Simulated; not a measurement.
## GaCo: single-point calculation

The run: single-point calculation of GaCo (Pm-3m, 2 atoms in the cell). Method and program: DFT, LDA, PAW with the program's default frozen-core files, scalar-relativistic, spin-polarised.

The structure derives from an entry of the Crystallography Open Database. It belongs to a series of runs on one base structure; here: free moments from the typed start, PAW files. Figures and captions count atoms from 1; the log counts them from 0 in places.

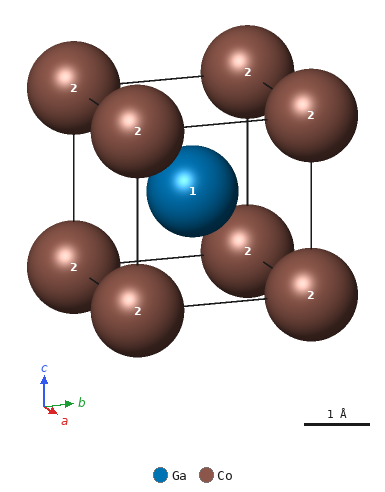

**Figure 1.** The structure (spheres-only view of the cell of the calculation, seen at an oblique angle; atoms are numbered from 1 in the order of the input). An atom can appear more than once, as a periodic image.

Results in brief:

```tsv
quantity	value
outcome	converged
space group (tolerance 0.01 Å)	Pm-3m (221)
electrons treated	30
free energy	−8770.4389 eV
Fermi energy	16.467 eV
net moment of the cell	0.00 μB
integrated absolute moment	0.00 μB
pressure	−13.22 GPa
largest force (length of the vector)	under 0.001 eV/Å
hardware	2 threads of Arm Neoverse V2, 24 GiB of memory available, shared host
wall time	4.3 s (CPU time 8.1 s)
peak memory	0.34 GiB
```

Remarks:

Warnings of the run: some starting moments were not kept. The cell is under a tension of 13.2 GPa at this level, so it is not at its equilibrium volume.

Input:
```yaml
crystal:
  lattice:
    - [2.878, 0.0, 0.0]
    - [0.0, 2.878, 0.0]
    - [0.0, 0.0, 2.878]
  atoms:
    - { symbol: Ga, position: [0.5, 0.5, 0.5] }
    - { symbol: Co, position: [0.0, 0.0, 0.0], spin: 2.0 }
magnetization:
  spin_polarized: true
kpoints:
  mp_grid: { grid: [12, 12, 12] }
scf:
  occupations: { method: fermi_dirac, width: 0.08 }
  lower_state_search: "off"
hamiltonian:
  xc: lda
  pseudopotentials: { kind: paw }
output:
  forces: true
  stress: true
  eigenvalues: true
```

Run as:
```bash
dft run input.yaml --threads 2 --pin off --max-ram 5120MiB --backend cpu --events-out ev --progress --plain --runs-dir out
```

What the program printed:
```
Engine: dft, aarch64-unknown-linux-gnu
Pseudopotentials: kind: paw
Pseudopotential: Ga, paw, valence charge 13, recommended cutoff 420 eV (normal), Ga.paw
Pseudopotential: Co, paw, valence charge 17, recommended cutoff 420 eV (normal), Co.paw
Functional definition: SPW92
  exchange = slater_x
  correlation = pw_c
Crystal: 2 atoms, lattice volume = 23.838 Å³
Basis set: ecut = 420 eV, 461 PW (Γ)
Bands: 20, of which v1, the nominal top of the filled ones, is band 15 counted from 1 (14 counted from 0)
Symmetry: 48 space group operations
Space group: Pm-3m (ITA 221), of the structure as read, at distance tolerance 2.9e-5 Å
Magnetic group: BNS 221.92 (UNI 1594), of the structure as read, at distance tolerance 2.9e-5 Å
k-points: 84 of 1728
Non-local potential: Ga, projectors of the file, l = 0: 2, l = 1: 2, l = 2: 3, l = 3: 1
Non-local potential: Co, projectors of the file, l = 0: 3, l = 1: 2, l = 2: 3, l = 3: 1
PAW form: soft (Blöchl's): semilocal exchange-correlation on the pseudo side does not see the compensation charge
PAW frozen core: Ga, regenerated for the run's functional, and the local potential with it (the file was generated under x = pbe(κ = 0.804, μ = 0.2195149727645171), c = pbe(β = 0.06672455060314922))
PAW frozen core: Co, regenerated for the run's functional, and the local potential with it (the file was generated under x = pbe(κ = 0.804, μ = 0.2195149727645171), c = pbe(β = 0.06672455060314922))
PAW one-centre angular grid: Ga, 590 points (default); XC on 64 Gauss nodes
PAW one-centre angular grid: Co, 590 points (default); XC on 64 Gauss nodes
Initial density: superposition of atomic densities (chi_scale 0.1, normalization cell)
Starting moments: Σ|m| = 2 μB on 1 of 2 sites
Initial wavefunctions: pseudopotential atomic-orbital guess
Functional: x = slater, c = lda
SCF iter   1: F=—  HF=-8770.734705 eV  |F-HF|=—  |Δ(HF+E_count)|=         —  Δρ=1.51e-1 (↑4.95e-2 ↓1.51e-1)  dr2=3.69e0  dr2_m=1.97e0  M=0.690 μB ∫|m|=0.908 μB  β_m=0.30  ethr=3.10e-3  ⟨swp⟩=5.4  Hψ=13878  notcnv=0
preconditioner: auto → none  [metal: Δε(μ)=0.020 eV  Ē_g=14.363 eV  σ=0.080 eV  W_gap=0.06  n_scr=6 (ndim 8)  ℏωp=35.7 eV  f_vac=0.000  D(μ)=1.20/eV (n_scr^D=6)  sad-step TF]
SCF iter   2: F=—  HF=-8770.414958 eV  |F-HF|=—  |Δ(HF+E_count)|=   3.20e-1  Δρ=8.03e-2 (↑8.03e-2 ↓5.71e-2)  dr2=4.20e-1  dr2_m=9.22e-1  M=0.724 μB ∫|m|=0.937 μB  β_m=0.30  ethr=3.10e-3  ⟨swp⟩=2.6  Hψ=6752  notcnv=0  defer=49
SCF iter   3: F=—  HF=-8770.326922 eV  |F-HF|=—  |Δ(HF+E_count)|=   8.80e-2  Δρ=5.83e-2 (↑5.83e-2 ↓5.64e-2)  dr2=1.52e-1  dr2_m=6.80e-1  M=0.627 μB ∫|m|=0.840 μB  β_m=0.30  ethr=1.40e-3  ⟨swp⟩=2.6  Hψ=5941  notcnv=0  defer=47
SCF iter   4: F=—  HF=-8770.308828 eV  |F-HF|=—  |Δ(HF+E_count)|=   1.81e-2  Δρ=4.90e-2 (↑4.90e-2 ↓4.19e-2)  dr2=8.80e-3  dr2_m=4.48e-1  M=0.573 μB ∫|m|=0.779 μB  β_m=0.30  ethr=5.07e-4  ⟨swp⟩=3.0  Hψ=6258  notcnv=0  defer=47
SCF iter   5: F=—  HF=-8770.343374 eV  |F-HF|=—  |Δ(HF+E_count)|=   3.45e-2  Δρ=4.14e-2 (↑4.14e-2 ↓3.81e-2)  dr2=2.44e-3  dr2_m=3.44e-1  M=0.505 μB ∫|m|=0.701 μB  β_m=0.30  ethr=2.93e-5  ⟨swp⟩=2.2  Hψ=6639  notcnv=0  defer=46
SCF iter   6: F=—  HF=-8770.367897 eV  |F-HF|=—  |Δ(HF+E_count)|=   2.45e-2  Δρ=3.56e-2 (↑3.56e-2 ↓3.37e-2)  dr2=1.15e-3  dr2_m=2.62e-1  M=0.448 μB ∫|m|=0.633 μB  β_m=0.30  ethr=8.14e-6  ⟨swp⟩=2.0  Hψ=6216  notcnv=0  defer=46
SCF iter   7: F=—  HF=-8770.383907 eV  |F-HF|=—  |Δ(HF+E_count)|=   1.60e-2  Δρ=3.07e-2 (↑3.01e-2 ↓3.07e-2)  dr2=8.79e-5  dr2_m=2.02e-1  M=0.400 μB ∫|m|=0.571 μB  β_m=0.30  ethr=3.82e-6  ⟨swp⟩=2.6  Hψ=5407  notcnv=0  defer=45
SCF iter   8: F=—  HF=-8770.396184 eV  |F-HF|=—  |Δ(HF+E_count)|=   1.23e-2  Δρ=2.69e-2 (↑2.62e-2 ↓2.69e-2)  dr2=9.61e-5  dr2_m=1.54e-1  M=0.359 μB ∫|m|=0.518 μB  β_m=0.30  ethr=2.93e-7  ⟨swp⟩=2.0  Hψ=6060  notcnv=0  defer=43
SCF iter   9: F=—  HF=-8770.405507 eV  |F-HF|=—  |Δ(HF+E_count)|=   9.32e-3  Δρ=2.35e-2 (↑2.31e-2 ↓2.35e-2)  dr2=4.99e-5  dr2_m=1.18e-1  M=0.324 μB ∫|m|=0.470 μB  β_m=0.30  ethr=2.93e-7  ⟨swp⟩=2.0  Hψ=5947  notcnv=0  defer=41
Mixer restart at iter 9: flushing history
spin-set hold released at iteration 9 (site moments contracting): the magnetisation degrees of freedom join the quasi-Newton model from the next iteration; the mixer history was flushed
SCF iter  10: F=—  HF=-8770.412529 eV  |F-HF|=—  |Δ(HF+E_count)|=   7.02e-3  Δρ=2.07e-2 (↑2.07e-2 ↓2.02e-2)  dr2=3.68e-5  dr2_m=9.11e-2  M=0.293 μB ∫|m|=0.428 μB  β_m=0.31  ethr=1.66e-7  ⟨swp⟩=2.1  Hψ=5922  notcnv=0  defer=38
SCF iter  11: F=—  HF=-8770.432653 eV  |F-HF|=—  |Δ(HF+E_count)|=   2.01e-2  Δρ=1.72e-2 (↑4.83e-3 ↓1.72e-2)  dr2=2.60e-2  dr2_m=2.61e-2  M=0.197 μB ∫|m|=0.283 μB  β_m=0.39  ethr=1.23e-7  ⟨swp⟩=2.8  Hψ=7647  notcnv=0  defer=38
SCF iter  12: F=—  HF=-8770.436677 eV  |F-HF|=—  |Δ(HF+E_count)|=   4.02e-3  Δρ=2.70e-3 (↑2.70e-3 ↓2.19e-3)  dr2=4.83e-4  dr2_m=1.17e-3  M=0.081 μB ∫|m|=0.115 μB  β_m=0.70  ethr=1.23e-7  ⟨swp⟩=2.9  Hψ=8135  notcnv=0  defer=32
SCF iter  13: F=—  HF=-8770.438018 eV  |F-HF|=—  |Δ(HF+E_count)|=   1.34e-3  Δρ=2.09e-3 (↑2.09e-3 ↓1.37e-3)  dr2=1.47e-4  dr2_m=6.31e-4  M=0.065 μB ∫|m|=0.089 μB  β_m=0.85  ethr=1.23e-7  ⟨swp⟩=2.0  Hψ=6464  notcnv=0  defer=32
SCF iter  14: F=—  HF=-8770.438876 eV  |F-HF|=—  |Δ(HF+E_count)|=   8.58e-4  Δρ=8.55e-4 (↑4.10e-4 ↓8.55e-4)  dr2=2.90e-5  dr2_m=8.55e-5  M=0.021 μB ∫|m|=0.027 μB  β_m=0.92  ethr=1.23e-7  ⟨swp⟩=2.6  Hψ=6113  notcnv=0  defer=32
SCF iter  15: F=—  HF=-8770.438943 eV  |F-HF|=—  |Δ(HF+E_count)|=   6.69e-5  Δρ=2.01e-4 (↑2.01e-4 ↓1.64e-4)  dr2=3.87e-6  dr2_m=5.85e-6  M=0.006 μB ∫|m|=0.007 μB  β_m=0.78  ethr=9.67e-8  ⟨swp⟩=2.0  Hψ=5623  notcnv=0  defer=32
SCF iter  16: F=—  HF=-8770.438944 eV  |F-HF|=—  |Δ(HF+E_count)|=   1.36e-6  Δρ=6.80e-5 (↑6.80e-5 ↓3.44e-5)  dr2=1.06e-6  dr2_m=2.81e-7  M=0.001 μB ∫|m|=0.001 μB  β_m=0.74  ethr=1.29e-8  ⟨swp⟩=2.0  Hψ=5459  notcnv=0  defer=32
iter 17 did not close the SCF: its close was put off for a magnetic moment that had not settled (scf_convergence_deferred on its scf_iter line)
SCF iter  17: F=-8770.438944 eV  HF=-8770.438944 eV  |F-HF|=9.92e-9  |Δ(HF+E_count)|=   6.91e-8  Δρ=1.78e-5 (↑1.78e-5 ↓1.29e-5)  dr2=4.34e-9  dr2_m=5.11e-8  M=-0.000 μB ∫|m|=0.001 μB  β_m=0.82  ethr=3.33e-10  ⟨swp⟩=4.0  Hψ=13970  notcnv=0
iter 18 did not close the SCF: its close was put off for a magnetic moment that had not settled (scf_convergence_deferred on its scf_iter line)
SCF iter  18: F=-8770.438944 eV  HF=-8770.438944 eV  |F-HF|=3.57e-10  |Δ(HF+E_count)|=   3.63e-8  Δρ=5.60e-6 (↑3.83e-6 ↓5.60e-6)  dr2=3.75e-10  dr2_m=4.81e-9  M=-0.000 μB ∫|m|=0.000 μB  β_m=0.90  ethr=1.45e-11  ⟨swp⟩=1.8  Hψ=10580  notcnv=0
iter 19 did not close the SCF: its close was put off for a magnetic moment that had not settled (scf_convergence_deferred on its scf_iter line)
SCF iter  19: F=-8770.438944 eV  HF=-8770.438944 eV  |F-HF|=0.00e0  |Δ(HF+E_count)|=   3.28e-9  Δρ=5.94e-7 (↑5.94e-7 ↓4.13e-7)  dr2=1.32e-11  dr2_m=5.46e-11  M=0.000 μB ∫|m|=0.000 μB  β_m=0.83  ethr=1.25e-12  ⟨swp⟩=1.0  Hψ=10145  notcnv=0
SCF iter  20: F=-8770.438944 eV  HF=-8770.438944 eV  |F-HF|=0.00e0  |Δ(HF+E_count)|=  4.18e-11  Δρ=4.82e-8 (↑4.82e-8 ↓3.58e-8)  dr2=2.46e-14  dr2_m=3.80e-13  M=0.000 μB ∫|m|=0.000 μB  ethr=1.00e-12  ⟨swp⟩=1.0  Hψ=7483  notcnv=0
the search or the solves at the SCF's close seem to have found levels that the self-consistency loop had missed (the run counts 1). By its estimate they hold under 1e-12 electrons; where the run keeps them, the occupations were computed again with them
WARN: the starting moments were not kept: the SCF closed with an absolute magnetisation of 1.7e-6 μB, where they sum to 2 μB in size (1 site). That is at most 0.1 of that sum. Measured as dr2_m measures the in/out step, that magnetisation stands 6.6e-12 eV from none, at or under the dr2_threshold of 1.0e-7 eV: it is no larger than a step whose dr2_m would equal this threshold. The system may hold no moment; this SCF shows only that its start led to no more than that. To try another start: raise the starting moments (crystal.atoms[].spin, magnetization.per_species, magnetization.initial_magnetization, or on a non-collinear deck that types none of these the spinor_matrix: blocks that start its atoms; where the total moment is fixed, keep their sum and leave initial_magnetization as it is; typed ones take the place of any that the run laid by itself, positive ones on a crystal's lanthanoids without a Hubbard term where scf.initial_density.shell_occupations: [] is typed) or, if the notice of its spin-set hold's release reads "site moments contracting" or "site moments show no strong build", lengthen the hold (scf.mixing.spin_hold: { on: { confirm: 4 } }). Each may lead to a state that holds a moment. A second SCF, from the converged charge density, with the starting moments and any scf.initial_density.shell_occupations laid on it anew, would have followed, and was not run: the deck does not ask for one (magnetization.retry_lost_moments is false, the default). To let it run, set magnetization.retry_lost_moments: true and run the deck again, where that key's refused combinations let it; where memory then withholds it, that run's warning says so.
SCF 1 converged in 20 iterations: F = -8770.438944 eV  dr2 = 2.46e-14
  greatest PAW one-centre occupation: 1.002 electrons in one spin orbital (limit 2), on the Co atom at site 1 (counted from 0), in its partial waves of l = 1
```

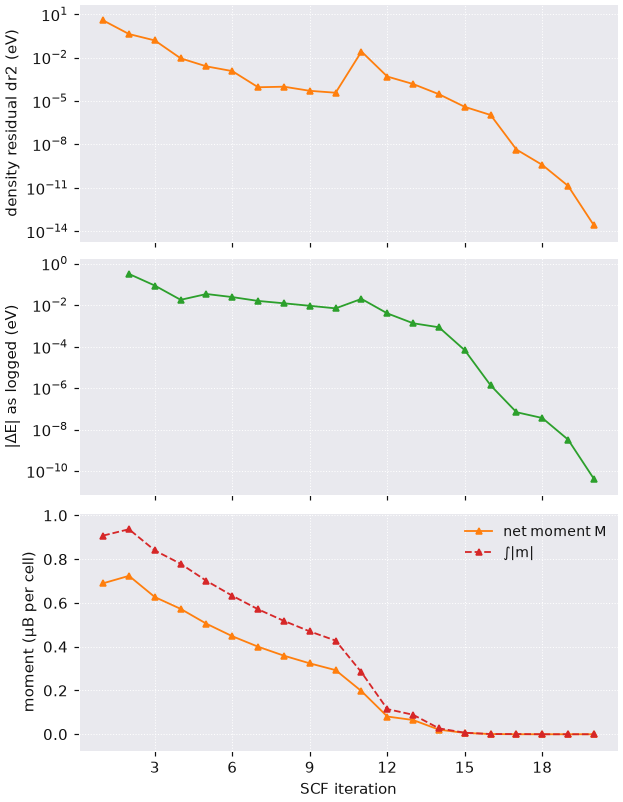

**Figure 2.** Convergence of the self-consistent field: density residual dr2, size of the energy change and magnetic moment against the SCF iteration. The residual comes down, with one marked jump up, by a factor of about 700, at step 11. The net moment goes from 0.7 to 0.0 μB per cell, and ∫|m| falls to zero.

```
SCF converged after 20 iterations
Magnetization: 0.0000 μB (15.0000 up, 15.0000 down)
Absolute magnetization: 0.0000 μB (∫|ρ↑−ρ↓|, with the PAW one-centre terms)
Spin contamination: 0.0000 ħ² per cell (⟨S²⟩ above its minimum at these occupations)
Per-site moments (μB) at R_I (Å): [(-9.17737587318205e-8, 1.028123708737791), (1.5052494115756298e-6, 1.028123708737791)]
Free energy (F): -8770.438944 eV
Harris-Foulkes:  -8770.438944 eV  (|F-HF|=0.00e0)
Internal energy: -8770.413016 eV  (E = F + TS)
E sigma→0 (E₀):  -8770.425980 eV
Entropy (-TS):   -0.025928 eV (-12.964 meV/atom)
Fermi energy:    16.466978 eV
--- Per-component energies (eV) ---
  E_band       = -225.362847
  E_kinetic    = 573.919248
  E_local      = -4491.509204  (includes V_loc(G=0)·N_el)
  E_nonlocal   = 891.779379
  E_hartree    = 1987.808175
  E_xc         = -227.339294
  E_vxc        = -264.468086  (∫ρ·V_xc dr)
  E_paw        = -3369.601551  (= ΣΔE_a)
  E_vpaw       = -910.700451  (= ΣTr[D̂ρ^β])
  E_aug_tail   = -0.000094  (compensation charges beyond the density's cutoff)
  E_ewald      = -4137.616408
  E_core_change = 2.146731  (= ΣΔE_core)
  E_smearing   = -0.025928  (= −TS)
  E_closure    = -0.000000  (closes the sum)
  Σ components = -8770.438944   (vs F -8770.438944, Δ=0.00e0)
--- Forces (eV/Å), atoms counted from 1 ---
  atom   1  Ga     0.00000000    -0.00000000     0.00000000
  atom   2  Co    -0.00000000     0.00000000    -0.00000000
  max |Σ_I F_I| component: 2.62e-29 eV/Å
--- Stress (GPa, compression-positive) ---
      -13.221954       0.000000       0.000000
        0.000000     -13.221954       0.000000
        0.000000       0.000000     -13.221954
  P = ⅓ Tr σ = -13.2220 GPa (-132.220 kbar)
--- Band table (eV; the first three rows and the last of 168) ---
  k-point 0 ↑: bands = ["-77.3737", "-41.0875", "-41.0875", "-41.0875", "1.2766", "1.2766", "1.6207", "1.6207", "1.6207", "4.4017", "13.9289", "13.9289", "15.7876", "15.7876", "15.7876", "21.6293", "21.6293", "21.6293", "27.6200", "27.6200"]
  k-point 1 ↑: bands = ["-77.3736", "-41.0902", "-41.0873", "-41.0873", "1.2803", "1.2950", "1.6140", "1.6140", "1.6222", "4.5330", "13.9055", "13.9431", "15.6978", "15.6978", "15.7880", "20.6700", "21.8626", "21.8626", "27.6431", "28.1168"]
  k-point 2 ↑: bands = ["-77.3731", "-41.0974", "-41.0867", "-41.0867", "1.2903", "1.3442", "1.5959", "1.5959", "1.6265", "4.9270", "13.7590", "13.9823", "15.4739", "15.4739", "15.7891", "18.9315", "22.5170", "22.5170", "27.7122", "28.4169"]
  k-point 83 ↓: bands = ["-77.3655", "-41.1192", "-41.1192", "-41.1192", "1.3609", "1.3609", "1.3609", "1.7878", "1.7878", "12.4106", "12.4106", "12.4106", "16.2722", "16.2722", "16.9586", "20.3819", "20.3819", "20.3819", "21.3238", "21.3238"]
```
